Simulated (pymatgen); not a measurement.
# What a change of the lattice constants does to the lines of Bi₂O₃

Bi₂O₃ in the cubic space group I23, a = 10.080 Å. Kinematic patterns for Cu Kα radiation (1.5418 Å), computed for this cell and for copies with all axes scaled by −2.0 % and +2.0 %.

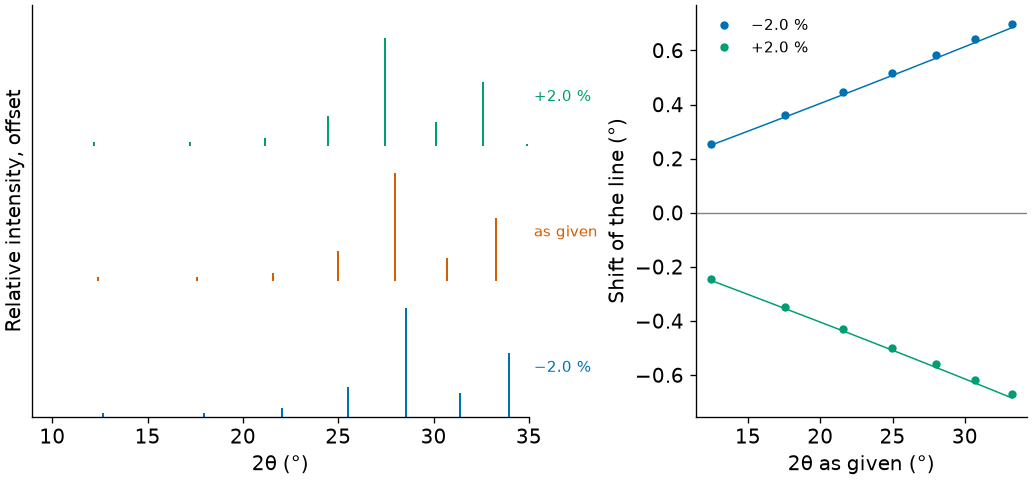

When every axis shrinks by 2.0 %, (110) at 12.42° moves by 0.26° and (312) at 33.26° by 0.70°. Differentiating Bragg's law gives Δ(2θ) = −2 tan θ · Δd/d (the curves on the right), so the same strain shifts lines at high angles most. That's why lattice constants are best taken from them.

Measured cost of the runs behind these results (pymatgen, X-ray powder pattern, Bi2O3): 3 runs, 1.5 s each, on 1 thread of Arm Neoverse V1, shared host.
